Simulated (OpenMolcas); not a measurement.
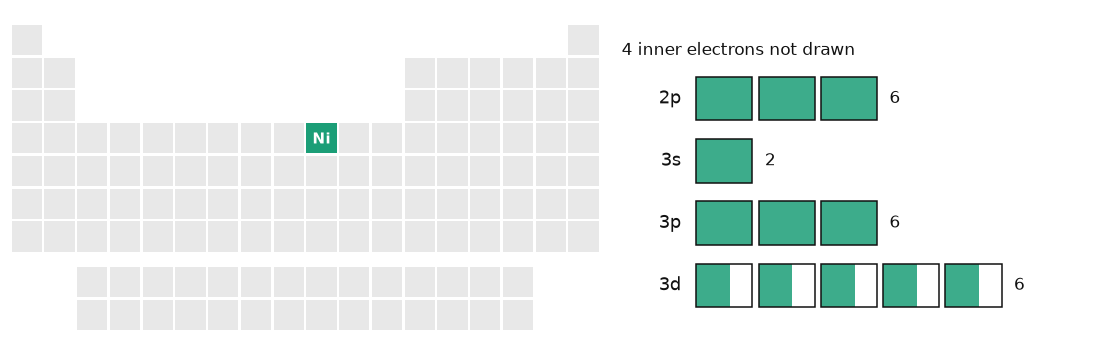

Figure 1. Left, the place of nickel in the periodic table; right, the outer shells of the leading configuration of the lowest level: a box for each of the 2l + 1 orbitals, shaded by the share of the shell that is filled, with the electron count at the right.

**Multiconfigurational calculation: Ni⁴⁺ (part 1 of 2)**

Ni⁴⁺, among 8 point charges of −1.6 e at 1.99 Å, cube (Oh), whose field is part of the energies. Computed at this level: state-averaged CASSCF, active space 6 electrons in the shell 3d, basis ANO-RCC-VDZP, DKH2 scalar Hamiltonian, spin-orbit coupling by RASSI with atomic mean-field integrals (OpenMolcas).

## Input
```
&GATEWAY
Coord
1

Ni 0.0 0.0 0.0
Basis=ANO-RCC-VDZP
Group=XYZ
NoMove
AngMom=0.0 0.0 0.0
AMFI
XField
4 Angstrom 0
1.148927 1.148927 1.148927 -1.600000
1.148927 1.148927 -1.148927 -1.600000
1.148927 -1.148927 1.148927 -1.600000
1.148927 -1.148927 -1.148927 -1.600000
&SEWARD
&RASSCF
FileOrb=start.orb
Symmetry=1
Spin=5
nActEl=6 0 0
Inactive=3 6
Ras2=5 0
CIRoot=5 5 1
SDav=5
CIMx=300
Iter=120 100
PrWF=0.3
OrbListing=Nothing
MaxOrb=0
>>> COPY $Project.JobIph JOB001
&RASSCF
FileOrb=start.orb
Symmetry=1
Spin=3
nActEl=6 0 0
Inactive=3 6
Ras2=5 0
CIRoot=45 45 1
SDav=45
CIMx=300
Iter=120 100
PrWF=0.3
OrbListing=Nothing
MaxOrb=0
>>> COPY $Project.JobIph JOB002
&RASSCF
FileOrb=start.orb
Symmetry=1
Spin=1
nActEl=6 0 0
Inactive=3 6
Ras2=5 0
CIRoot=50 50 1
SDav=50
CIMx=300
Iter=120 100
PrWF=0.3
OrbListing=Nothing
MaxOrb=0
>>> COPY $Project.JobIph JOB003
&RASSI
NrOfJobIphs=3 5 45 50
1 2 3 4 5
1 2 3 4 5 6 7 8 9 10 11 12 13 14 15 16 17 18 19 20 21 22 23 24 25 26 27
28 29 30 31 32 33 34 35 36 37 38 39 40 41 42 43 44 45
1 2 3 4 5 6 7 8 9 10 11 12 13 14 15 16 17 18 19 20 21 22 23 24 25 26 27
28 29 30 31 32 33 34 35 36 37 38 39 40 41 42 43 44 45 46 47 48 49 50
IphNames
JOB001
JOB002
JOB003
EJob
SpinOrbit
DIPRint=1.0
SOCoupling=1000.0
Subsets=2
Property=9
'ANGMOM' 1 'ANGMOM' 2 'ANGMOM' 3 'MLTPL  1' 1 'MLTPL  1' 2 'MLTPL  1' 3
'AMFI' 1 'AMFI' 2 'AMFI' 3
SOProperty=3
'ANGMOM' 1 'ANGMOM' 2 'ANGMOM' 3
```

The file start.orb holds starting orbitals from an earlier step. A driver script formed the levels outside the program, from RASSI's spin-orbit matrix and the active-space energies, averaged over the components of each term or state.

Command:
```bash
OMP_NUM_THREADS=1 MOLCAS_MEM=1689 MOLCAS_PROJECT=a pymolcas a.inp > a.log  # once for each step of the input, in one work folder
```

## Log (extracts)
```
--- SEWARD ---
Basis set label: NI.ANO-RCC...5S4P2D1F.

      Electronic valence basis set:
      ------------------
      Associated Effective Charge  28.000000 au
      Associated Actual Charge     28.000000 au
      Nuclear Model: Point charge

      Shell  nPrim  nBasis  Cartesian Spherical Contaminant
         s      21       5        X
         p      15       4        X
         d      10       2                 X
         f       6       1                 X
                  Relativistic Douglas-Kroll-Hess integrals:
                    - DKH order of Hamiltonian: 2
                    - DKH order of Properties : 0
                  Atomic mean-field integrals
--- RASSCF ---
Wave function specifications:
      -----------------------------

      Number of closed shell electrons          18
      Number of electrons in active shells       6
      Max number of holes in RAS1 space          0
      Max nr of electrons in RAS3 space          0
      Number of inactive orbitals                9
      Number of active orbitals                  5
      Number of secondary orbitals              20
      Spin quantum number                      2.0
      State symmetry                             1
Orbital specifications:
      -----------------------

      Symmetry species                           1   2
                                                ag  au
      Frozen orbitals                            0   0
      Inactive orbitals                          3   6
      Active orbitals                            5   0
      RAS1 orbitals                              0   0
      RAS2 orbitals                              5   0
      RAS3 orbitals                              0   0
      Secondary orbitals                         7  13
      Deleted orbitals                           0   0
      Number of basis functions                 15  19
      Number of CSFs                             5
      Number of root(s) required                 5
      Iter CI   SX   CI       RASSCF       Energy    max ROT     max BLB   max BLB  Level Ln srch  Step   QN
          iter iter root      energy       change     param      element    value   shift minimum  type update
 Nr of preliminary CI iterations:   1
      Total energies have been shifted. Add                -1000.00 au
        1   1    5    0  -527.72797934    0.00E+00  -2.07E-01*   4  11 1  8.59E-01*  0.00   0.00    SX    NO
        2   1    5    0  -528.57019456   -8.42E-01*  3.91E-02    5  11 2  4.08E-01*  0.00   0.00    SX    NO
        3   1    5    0  -528.60641211   -3.62E-02* -3.30E-02    4  10 2 -9.90E-02*  0.00   0.00    SX    NO
        4   1    5    0  -528.61385909   -7.45E-03*  1.79E-02    6  12 2  7.50E-02*  0.00   0.00    SX    NO
        5   1    5    0  -528.61614846   -2.29E-03* -6.63E-03    5  11 2 -4.18E-02*  0.00   0.63    QN   YES
        6   1    4    0  -528.61743212   -1.28E-03* -3.05E-04    8  15 1  1.18E-03*  0.00   1.04    QN   YES
        7   1    3    0  -528.61743404   -1.92E-06* -4.08E-06    6  12 2  5.65E-05   0.00   1.00    QN   YES
        8   1    3    0  -528.61743404   -1.29E-09  -6.18E-07    6  12 2  6.88E-06   0.00   1.14    QN   YES
      Convergence after  8 iterations
        9   1    3    0  -528.61743404   -2.09E-11  -6.18E-07    3   9 1 -2.04E-08   0.00   1.14    QN   YES
      Natural orbitals and occupation numbers for root  1
      sym 1:   1.000000   1.000000   1.000000   1.000000   2.000000
      Natural orbitals and occupation numbers for root  2
      sym 1:   1.000000   1.000000   2.000000   1.000000   1.000000
      Natural orbitals and occupation numbers for root  3
      sym 1:   1.000000   2.000000   1.000000   1.000000   1.000000
::    RASSCF root number  1 Total energy:  -1528.62217804
::    RASSCF root number  2 Total energy:  -1528.62217804
::    RASSCF root number  3 Total energy:  -1528.61427138
::    RASSCF root number  4 Total energy:  -1528.61427138
::    RASSCF root number  5 Total energy:  -1528.61427138
--- RASSCF ---
Wave function specifications:
      -----------------------------

      Number of closed shell electrons          18
      Number of electrons in active shells       6
      Max number of holes in RAS1 space          0
      Max nr of electrons in RAS3 space          0
      Number of inactive orbitals                9
      Number of active orbitals                  5
      Number of secondary orbitals              20
      Spin quantum number                      1.0
      State symmetry                             1
Orbital specifications:
      -----------------------

      Symmetry species                           1   2
                                                ag  au
      Frozen orbitals                            0   0
      Inactive orbitals                          3   6
      Active orbitals                            5   0
      RAS1 orbitals                              0   0
      RAS2 orbitals                              5   0
      RAS3 orbitals                              0   0
      Secondary orbitals                         7  13
      Deleted orbitals                           0   0
      Number of basis functions                 15  19
      Number of CSFs                            45
      Number of root(s) required                45
      Iter CI   SX   CI       RASSCF       Energy    max ROT     max BLB   max BLB  Level Ln srch  Step   QN
          iter iter root      energy       change     param      element    value   shift minimum  type update
 Nr of preliminary CI iterations:   1
      Total energies have been shifted. Add                -1000.00 au
        1   1    3    0  -528.41394873    0.00E+00   8.84E-03    4  11 1 -2.39E-02*  0.00   0.00    SX    NO
        2   1    4    0  -528.41458401   -6.35E-04* -3.56E-03    6  12 2 -1.89E-02*  0.00   0.00    SX    NO
        3   1    4    0  -528.41470257   -1.19E-04* -2.34E-03    6  12 2  8.97E-03*  0.00   0.00    SX    NO
        4   1    4    0  -528.41474285   -4.03E-05*  1.37E-03    6  12 2 -5.66E-03*  0.00   0.00    SX    NO
        5   1    4    0  -528.41475732   -1.45E-05* -5.15E-04    6  12 2  3.35E-03*  0.00   0.63    QN   YES
        6   1    3    0  -528.41476537   -8.05E-06*  1.08E-06    4  11 1 -4.41E-06   0.00   1.00    QN   YES
        7   1    2    0  -528.41476537   -2.73E-11  -2.39E-08    6  12 2 -2.27E-07   0.00   1.01    QN   YES
      Convergence after  7 iterations
        8   1    2    0  -528.41476537   -1.14E-12  -2.39E-08    6  12 2 -3.18E-08   0.00   1.01    QN   YES
      Natural orbitals and occupation numbers for root  1
      sym 1:   0.683882   1.013665   1.672610   1.014567   1.615275
      Natural orbitals and occupation numbers for root  2
      sym 1:   0.683844   1.014189   1.657333   1.013838   1.630796
      Natural orbitals and occupation numbers for root  3
      sym 1:   1.014427   0.683935   1.602525   1.014041   1.685072
::    RASSCF root number  1 Total energy:  -1528.49032803
::    RASSCF root number  2 Total energy:  -1528.49032803
::    RASSCF root number  3 Total energy:  -1528.49032803
::    RASSCF root number  4 Total energy:  -1528.48832746
::    RASSCF root number  5 Total energy:  -1528.48832746
::    RASSCF root number  6 Total energy:  -1528.48394749
::    RASSCF root number  7 Total energy:  -1528.48394749
::    RASSCF root number  8 Total energy:  -1528.48394749
::    RASSCF root number  9 Total energy:  -1528.48248275
::    RASSCF root number 10 Total energy:  -1528.48248275
::    RASSCF root number 11 Total energy:  -1528.48248275
::    RASSCF root number 12 Total energy:  -1528.47175486
::    RASSCF root number 13 Total energy:  -1528.47175486
::    RASSCF root number 14 Total energy:  -1528.47175486
::    RASSCF root number 15 Total energy:  -1528.46805488
::    RASSCF root number 16 Total energy:  -1528.46566125
::    RASSCF root number 17 Total energy:  -1528.46566125
::    RASSCF root number 18 Total energy:  -1528.46566125
::    RASSCF root number 19 Total energy:  -1528.46101962
::    RASSCF root number 20 Total energy:  -1528.46101962
::    RASSCF root number 21 Total energy:  -1528.46101962
::    RASSCF root number 22 Total energy:  -1528.45458417
::    RASSCF root number 23 Total energy:  -1528.45167628
::    RASSCF root number 24 Total energy:  -1528.45167628
::    RASSCF root number 25 Total energy:  -1528.45167628
::    RASSCF root number 26 Total energy:  -1528.45114792
::    RASSCF root number 27 Total energy:  -1528.45114792
::    RASSCF root number 28 Total energy:  -1528.44659719
::    RASSCF root number 29 Total energy:  -1528.44659719
::    RASSCF root number 30 Total energy:  -1528.44659719
--- RASSCF ---
Wave function specifications:
      -----------------------------

      Number of closed shell electrons          18
      Number of electrons in active shells       6
      Max number of holes in RAS1 space          0
      Max nr of electrons in RAS3 space          0
      Number of inactive orbitals                9
      Number of active orbitals                  5
      Number of secondary orbitals              20
      Spin quantum number                      0.0
      State symmetry                             1
Orbital specifications:
      -----------------------

      Symmetry species                           1   2
                                                ag  au
      Frozen orbitals                            0   0
      Inactive orbitals                          3   6
      Active orbitals                            5   0
      RAS1 orbitals                              0   0
      RAS2 orbitals                              5   0
      RAS3 orbitals                              0   0
      Secondary orbitals                         7  13
      Deleted orbitals                           0   0
      Number of basis functions                 15  19
      Number of CSFs                            50
      Number of root(s) required                50
      Iter CI   SX   CI       RASSCF       Energy    max ROT     max BLB   max BLB  Level Ln srch  Step   QN
          iter iter root      energy       change     param      element    value   shift minimum  type update
 Nr of preliminary CI iterations:   1
      Total energies have been shifted. Add                -1000.00 au
        1   1    3    0  -528.31383954    0.00E+00   4.36E-03    4  11 1 -1.18E-02*  0.00   0.00    SX    NO
        2   1    4    0  -528.31399837   -1.59E-04* -1.76E-03    4  11 2 -9.21E-03*  0.00   0.00    SX    NO
        3   1    4    0  -528.31402802   -2.96E-05*  1.16E-03    4  11 2  4.39E-03*  0.00   0.00    SX    NO
        4   1    4    0  -528.31403818   -1.02E-05*  6.83E-04    4  11 2 -2.77E-03*  0.00   0.00    SX    NO
        5   1    4    0  -528.31404184   -3.66E-06* -2.57E-04    4  11 2  1.65E-03*  0.00   0.63    QN   YES
        6   1    2    0  -528.31404389   -2.05E-06*  3.54E-07    4  11 1 -1.34E-06   0.00   1.00    QN   YES
        7   1    2    0  -528.31404389   -3.87E-12  -1.78E-08    4  11 2 -1.55E-07   0.00   1.02    QN   YES
      Convergence after  7 iterations
        8   1    2    0  -528.31404389    6.82E-13  -1.78E-08    4  11 2 -1.47E-08   0.00   1.02    QN   YES
      Natural orbitals and occupation numbers for root  1
      sym 1:   0.949317   0.694129   1.564847   1.070504   1.721202
      Natural orbitals and occupation numbers for root  2
      sym 1:   0.859984   1.115171   1.721202   0.738796   1.564847
      Natural orbitals and occupation numbers for root  3
      sym 1:   1.277073   0.751361   0.996297   1.004227   1.971041
::    RASSCF root number  1 Total energy:  -1528.42484901
::    RASSCF root number  2 Total energy:  -1528.42484901
::    RASSCF root number  3 Total energy:  -1528.42432020
::    RASSCF root number  4 Total energy:  -1528.42432020
::    RASSCF root number  5 Total energy:  -1528.42432020
::    RASSCF root number  6 Total energy:  -1528.42215563
::    RASSCF root number  7 Total energy:  -1528.41775611
::    RASSCF root number  8 Total energy:  -1528.41775611
::    RASSCF root number  9 Total energy:  -1528.41775611
::    RASSCF root number 10 Total energy:  -1528.41760166
::    RASSCF root number 11 Total energy:  -1528.41752971
::    RASSCF root number 12 Total energy:  -1528.41752971
::    RASSCF root number 13 Total energy:  -1528.41752971
::    RASSCF root number 14 Total energy:  -1528.41242835
::    RASSCF root number 15 Total energy:  -1528.41242835
::    RASSCF root number 16 Total energy:  -1528.41242835
::    RASSCF root number 17 Total energy:  -1528.40715284
::    RASSCF root number 18 Total energy:  -1528.40715284
::    RASSCF root number 19 Total energy:  -1528.40350931
::    RASSCF root number 20 Total energy:  -1528.40350931
::    RASSCF root number 21 Total energy:  -1528.40350931
::    RASSCF root number 22 Total energy:  -1528.40069428
::    RASSCF root number 23 Total energy:  -1528.37260433
::    RASSCF root number 24 Total energy:  -1528.36112315
::    RASSCF root number 25 Total energy:  -1528.36112315
::    RASSCF root number 26 Total energy:  -1528.35394137
::    RASSCF root number 27 Total energy:  -1528.35394137
::    RASSCF root number 28 Total energy:  -1528.35394137
::    RASSCF root number 29 Total energy:  -1528.31632754
::    RASSCF root number 30 Total energy:  -1528.31632754
```

(Continued in part 2.) Outcome of the run: converged.

The OpenMolcas run behind this took 21 s of wall time on one thread (processor not recorded).
